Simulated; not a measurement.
## Geometry relaxation, with input and output: CH6ClGaSi

System: CH6ClGaSi, SMILES [CH3][Ga]([SiH3])[Cl].
Method: RKS PBE0-D4/def2-TZVP.

The geometry: PBE-D4/def2-SVP start. Figures and captions count atoms from 1; the log counts them from 0 in places.

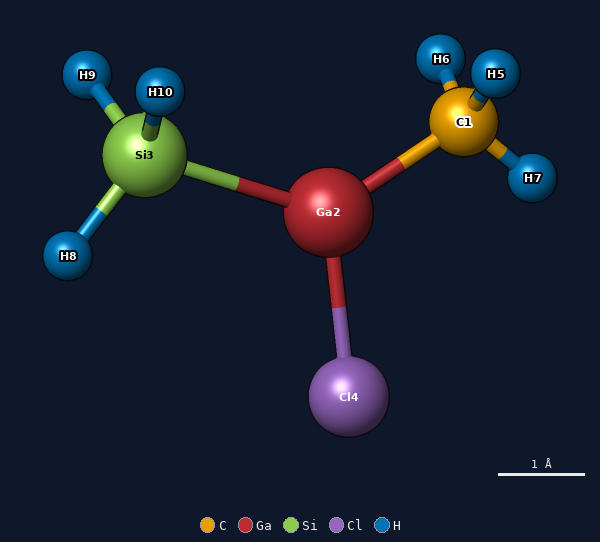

*The structure as given in the input (ball-and-stick view, seen at a tilt; atoms are numbered from 1 in the order of the input). Sticks mark near contacts.*

Summary

- outcome: converged
- total energy: −73900.3786 eV
- mean-field energy: −73900.1835 eV
- dispersion energy: −0.1951 eV
- SCF solution under orbital rotations: stable
- largest force (length of the vector) at the end: 0.006 eV/Å
- dipole moment: 2.43 D
- hardware: 4 threads of INTEL XEON PLATINUM @ 2.10GHz, 23 GiB of memory available, shared host
- wall time: 15 s (CPU time 54 s)
- peak memory: 0.6 GiB

The input
```yaml
crystal:
  periodic: [false, false, false]
  atoms:
    - {symbol: C, position_ang: [-0.942665, 1.582013, -0.774060]}
    - {symbol: Ga, position_ang: [-0.434869, -0.287208, -0.398273]}
    - {symbol: Si, position_ang: [1.260721, -1.216387, 1.052249]}
    - {symbol: Cl, position_ang: [-1.619998, -1.774543, -1.486822]}
    - {symbol: H, position_ang: [-0.076695, 2.130234, -1.198779]}
    - {symbol: H, position_ang: [-1.233260, 2.092232, 0.167216]}
    - {symbol: H, position_ang: [-1.786576, 1.621058, -1.488380]}
    - {symbol: H, position_ang: [1.276024, -2.718965, 1.008417]}
    - {symbol: H, position_ang: [1.019656, -0.774590, 2.474406]}
    - {symbol: H, position_ang: [2.620661, -0.705044, 0.646925]}
basis:
  gaussian: {orbitals: def2-TZVP}
hamiltonian: {xc: pbe0, dispersion: d4}
relax: {f_tol: 0.005, max_steps: 150}
```

Launched with:
```bash
dft run in.yaml --threads 4 --pin off --events-out ev --progress --plain --max-ram 10444MiB
```

Log
```
Functional definition: PBE0
  name "PBE0"
  cite "Adamo & Barone, J. Chem. Phys. 110, 6158 (1999) doi:10.1063/1.478522"
  cite "Perdew, Burke & Ernzerhof, Phys. Rev. Lett. 77, 3865 (1996) doi:10.1103/PhysRevLett.77.3865"
  parent pbe
  parameter a = 0.25
  parameter kappa = 0.804
  parameter beta = 0.06672455060314922
  exchange = (1 - a)*pbe_x(kappa = kappa, mu = beta*pi^2/3) + a*exact_x
  correlation = pbe_c(beta = beta)
1393 factors; their error is unknown
mean field evaluation 1: about -73893.4253 eV, gradient 5.6e1 eV
mean field evaluation 2: about -73889.2262 eV, gradient 6.8e1 eV
mean field evaluation 4: about -73899.8933 eV, gradient 2.6e0 eV
mean field evaluation 8: about -73899.9053 eV, gradient 2.8e-2 eV
mean field evaluation 16: about -73900.1569 eV, gradient 1.8e-5 eV
mean field -73900.15690066 eV, -2715.7806747737 hartree, gradient 1.8e-5 eV, S^2 0.000000; 0 other end points of the search recorded, 0 dependent functions left out
the calculation of the forces begins
reference -73900.15693725 eV, -2715.7806761185 hartree; 37, 37 occupied and 152, 152 virtual orbitals, 1393 factors
relax step   1: F+E_penalty+E_count = -73900.35068911 eV  Δ(F+E_penalty+E_count) = +0.000e0 eV  max|allowed force component| = 4.618e-1 eV/Å  Δτ_max = 0.0000 Å  (27 SCF iters, accepted)
these checks for a lower state are left out or cut short: starts, cluster_reference, orbital_swaps, neighbouring_geometries, increment
1393 factors; their error is unknown
mean field -73900.18185407 eV, -2715.7815917948 hartree, gradient 7.9e-6 eV, S^2 0.000000; 0 other end points of the search recorded, 0 dependent functions left out
the calculation of the forces begins
reference -73900.18189054 eV, -2715.7815931349 hartree; 37, 37 occupied and 152, 152 virtual orbitals, 1393 factors
relax step   2: F+E_penalty+E_count = -73900.37672804 eV  Δ(F+E_penalty+E_count) = -2.604e-2 eV  max|allowed force component| = 1.244e-1 eV/Å  Δτ_max = 0.0246 Å  (32 SCF iters, accepted)
these checks for a lower state are left out or cut short: starts, cluster_reference, orbital_swaps, neighbouring_geometries, increment
1393 factors; their error is unknown
mean field -73900.18344577 eV, -2715.7816502888 hartree, gradient 7.7e-6 eV, S^2 0.000000; 0 other end points of the search recorded, 0 dependent functions left out
the calculation of the forces begins
reference -73900.18348220 eV, -2715.7816516274 hartree; 37, 37 occupied and 152, 152 virtual orbitals, 1393 factors
relax step   3: F+E_penalty+E_count = -73900.37849765 eV  Δ(F+E_penalty+E_count) = -1.770e-3 eV  max|allowed force component| = 1.199e-2 eV/Å  Δτ_max = 0.0127 Å  (32 SCF iters, accepted)
these checks for a lower state are left out or cut short: starts, cluster_reference, orbital_swaps, neighbouring_geometries, increment
1393 factors; their error is unknown
mean field evaluation 32: about -73899.9295 eV, gradient 4.2e-1 eV
mean field -73900.18347907 eV, -2715.7816515125 hartree, gradient 7.7e-6 eV, S^2 0.000000; 0 other end points of the search recorded, 0 dependent functions left out
the calculation of the forces begins
reference -73900.18351550 eV, -2715.7816528512 hartree; 37, 37 occupied and 152, 152 virtual orbitals, 1393 factors
relax step   4: F+E_penalty+E_count = -73900.37856304 eV  Δ(F+E_penalty+E_count) = -6.539e-5 eV  max|allowed force component| = 5.333e-3 eV/Å  Δτ_max = 0.0050 Å  (33 SCF iters, accepted)
these checks for a lower state are left out or cut short: starts, cluster_reference, orbital_swaps, neighbouring_geometries, increment
1393 factors; their error is unknown
mean field -73900.18350231 eV, -2715.7816523664 hartree, gradient 1.5e-5 eV, S^2 0.000000; 0 other end points of the search recorded, 0 dependent functions left out
the calculation of the forces begins
reference -73900.18353874 eV, -2715.7816537052 hartree; 37, 37 occupied and 152, 152 virtual orbitals, 1393 factors
relax step   5: F+E_penalty+E_count = -73900.37857496 eV  Δ(F+E_penalty+E_count) = -1.192e-5 eV  max|allowed force component| = 3.780e-3 eV/Å  Δτ_max = 0.0019 Å  (22 SCF iters, accepted)
```

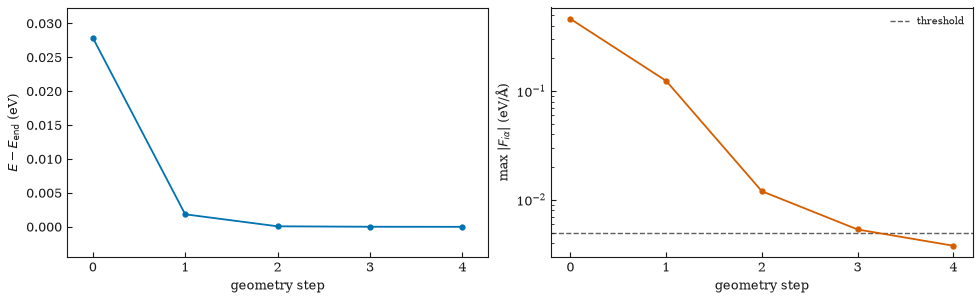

*Progress of the relaxation, step by step (the first geometry is step 0 here and step 1 in the log).*

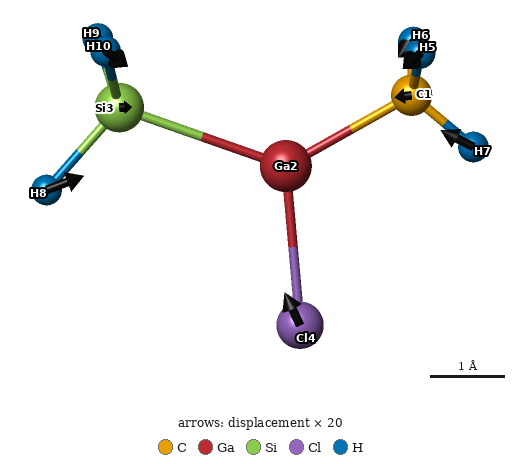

*The starting structure with the displacements as black arrows, magnified 20 times (ball-and-stick view, seen on its broad side). The two geometries are laid on each other by the best rigid fit.*

The largest move after the best rigid fit is that of H8, 0.028 Å. Largest moves by element: H 0.028 Å, Cl 0.025 Å, C 0.012 Å, Si 0.009 Å, Ga 0.003 Å. Distances before and after: Ga2–Cl4 2.191 → 2.170 Å, Si3–H10 1.508 → 1.490 Å, Si3–H8 1.503 → 1.485 Å, C1–H5 1.109 → 1.093 Å. The energy falls by 0.028 eV in 4 geometry steps. The largest force component goes from 0.46 to 0.0038 eV/Å. (Atoms are counted from 1 in the order of the input.)

```
1393 factors; their error is unknown
mean field -73900.18350231 eV, -2715.7816523664 hartree, gradient 1.5e-5 eV, S^2 0.000000; 1 other end points of the search recorded, 0 dependent functions left out
the calculation of the forces begins
reference -73900.18353874 eV, -2715.7816537052 hartree; 37, 37 occupied and 152, 152 virtual orbitals, 1393 factors
Total energy: -73900.37861138 eV, -2715.7888224926 hartree
Atom 0 at    -0.936723     1.572857    -0.768968 Å, force     0.003701     0.003780     0.002106 eV/Å
Atom 1 at    -0.435141    -0.284737    -0.397066 Å, force     0.000525    -0.001334     0.000650 eV/Å
Atom 2 at     1.255844    -1.210218     1.048325 Å, force    -0.001662     0.000578    -0.001462 eV/Å
Atom 3 at    -1.602155    -1.764733    -1.471944 Å, force     0.000177     0.000281    -0.000034 eV/Å
Atom 4 at    -0.084693     2.113824    -1.188543 Å, force    -0.000880    -0.001722     0.000143 eV/Å
Atom 5 at    -1.222112     2.078123     0.157094 Å, force    -0.000210    -0.001239    -0.000535 eV/Å
Atom 6 at    -1.768376     1.614445    -1.471884 Å, force    -0.002584    -0.000283    -0.001800 eV/Å
Atom 7 at     1.266356    -2.694447     1.000345 Å, force     0.000498     0.000427     0.000460 eV/Å
Atom 8 at     1.012962    -0.772991     2.451567 Å, force     0.000475    -0.000297     0.000129 eV/Å
Atom 9 at     2.597037    -0.703323     0.643974 Å, force    -0.000040    -0.000190     0.000342 eV/Å
Dipole moment:     0.212933     0.412620     0.200904 e Å
```

Trajectory as extended XYZ (Å, eV, eV/Å), 5 frames, from step=1 to step=5
```
10
Properties=species:S:1:pos:R:3:forces:R:3 step=1 energy=-73900.35069
C    -0.9427    1.5820   -0.7741   -0.0675   0.2907  -0.0489
Ga   -0.4349   -0.2872   -0.3983   -0.1691  -0.0222  -0.1429
Si    1.2607   -1.2164    1.0522    0.2034  -0.1035   0.1752
Cl   -1.6200   -1.7745   -1.4868    0.1696   0.1975   0.1540
H    -0.0767    2.1302   -1.1988   -0.4248  -0.2497   0.2016
H    -1.2333    2.0922    0.1672    0.1363  -0.2327  -0.4618
H    -1.7866    1.6211   -1.4884    0.4163  -0.0080   0.3526
H     1.2760   -2.7190    1.0084   -0.0104   0.3202   0.0032
H     1.0197   -0.7746    2.4744    0.0392  -0.0892  -0.3080
H     2.6207   -0.7050    0.6469   -0.2930  -0.1031   0.0751
10
Properties=species:S:1:pos:R:3:forces:R:3 step=2 energy=-73900.37673
C    -0.9378    1.5756   -0.7700   -0.0151   0.0884  -0.0088
Ga   -0.4314   -0.2842   -0.3937   -0.0630   0.0145  -0.0567
Si    1.2571   -1.2147    1.0487    0.0582  -0.0150   0.0522
Cl   -1.6031   -1.7654   -1.4715    0.0337   0.0420   0.0311
H    -0.0840    2.1213   -1.1913   -0.1132  -0.0753   0.0568
H    -1.2277    2.0842    0.1581    0.0393  -0.0695  -0.1244
H    -1.7720    1.6132   -1.4768    0.1106  -0.0071   0.0939
H     1.2692   -2.7031    1.0027   -0.0030   0.0780   0.0004
H     1.0116   -0.7735    2.4549    0.0190  -0.0266  -0.0703
H     2.6011   -0.7045    0.6419   -0.0665  -0.0294   0.0257
10
Properties=species:S:1:pos:R:3:forces:R:3 step=3 energy=-73900.37850
C    -0.9361    1.5719   -0.7686   -0.0035  -0.0053  -0.0032
Ga   -0.4359   -0.2865   -0.3984   -0.0029   0.0104   0.0014
Si    1.2557   -1.2079    1.0482    0.0035  -0.0120   0.0023
Cl   -1.6053   -1.7643   -1.4740    0.0072   0.0033   0.0056
H    -0.0843    2.1133   -1.1874    0.0073   0.0011  -0.0035
H    -1.2224    2.0767    0.1572   -0.0014  -0.0001   0.0077
H    -1.7673    1.6134   -1.4718   -0.0062   0.0031  -0.0056
H     1.2646   -2.6918    0.9993    0.0032  -0.0088   0.0020
H     1.0158   -0.7728    2.4524   -0.0084   0.0042   0.0013
H     2.5981   -0.7033    0.6461    0.0011   0.0040  -0.0079
10
Properties=species:S:1:pos:R:3:forces:R:3 step=4 energy=-73900.37856
C    -0.9370    1.5733   -0.7693    0.0014  -0.0009   0.0017
Ga   -0.4344   -0.2838   -0.3964    0.0018  -0.0022   0.0010
Si    1.2561   -1.2112    1.0483   -0.0020   0.0051  -0.0012
Cl   -1.6018   -1.7632   -1.4709   -0.0040  -0.0053  -0.0038
H    -0.0852    2.1147   -1.1884    0.0031   0.0022  -0.0011
H    -1.2237    2.0783    0.1563   -0.0005   0.0026   0.0031
H    -1.7682    1.6139   -1.4728   -0.0015  -0.0016  -0.0013
H     1.2673   -2.6954    1.0013   -0.0019  -0.0003  -0.0016
H     1.0129   -0.7736    2.4513    0.0016   0.0000   0.0021
H     2.5971   -0.7043    0.6436    0.0020   0.0004   0.0011
10
Properties=species:S:1:pos:R:3:forces:R:3 step=5 energy=-73900.37857
C    -0.9367    1.5729   -0.7690    0.0037   0.0038   0.0021
Ga   -0.4351   -0.2847   -0.3971    0.0005  -0.0013   0.0006
Si    1.2558   -1.2102    1.0483   -0.0017   0.0006  -0.0015
Cl   -1.6022   -1.7647   -1.4719    0.0002   0.0003   0.0000
H    -0.0847    2.1138   -1.1885   -0.0009  -0.0017   0.0001
H    -1.2221    2.0781    0.1571   -0.0002  -0.0012  -0.0005
H    -1.7684    1.6144   -1.4719   -0.0026  -0.0003  -0.0018
H     1.2664   -2.6944    1.0003    0.0005   0.0004   0.0005
H     1.0130   -0.7730    2.4516    0.0005  -0.0003   0.0001
H     2.5970   -0.7033    0.6440    0.0000  -0.0002   0.0003
```

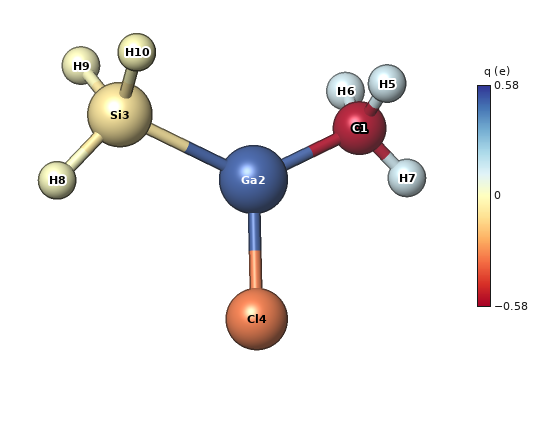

*Mulliken charges, as the colour of each atom (ball-and-stick view, seen at a tilt; atoms are numbered from 1 in the order of the input).*

By element: C −0.55, Ga +0.50, Si −0.08, Cl −0.32 and H −0.01 to +0.16 e.

Hardware: 4 threads of Intel Xeon Platinum 8581C. The machine was shared, and the program was a development build.
